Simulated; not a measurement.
# The crystal structure of SrPtAs

SrPtAs in the hexagonal space group P6₃/mmc, a = 4.239 Å and c = 8.908 Å. The picture shows the structure after relaxing cell and atoms with PBEsol.

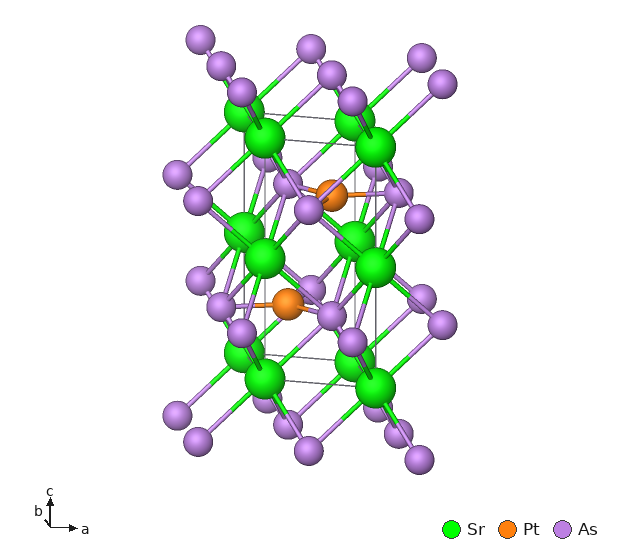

Thin lines mark the conventional cell. Atoms beyond the cell are drawn where they complete the neighbours of those inside.

Each Sr has six As neighbours, 3.31 Å away. Around each Pt lie three As, in a flat triangle, 2.45 Å away. Each As is bound to three Pt and six Sr. Taken together, the bonds run through the whole crystal in three dimensions.

With 2 formula units in a cell of 138.6 Å³ the density is 8.57 g/cm³.

The run (cell relaxation, PBEsol, SrAsPt, 6 atoms, k-mesh 9×9×4, cutoff 420 eV) took 3.2 s on 1 × NVIDIA GB200 with 16 threads of Arm Neoverse V2, shared host.
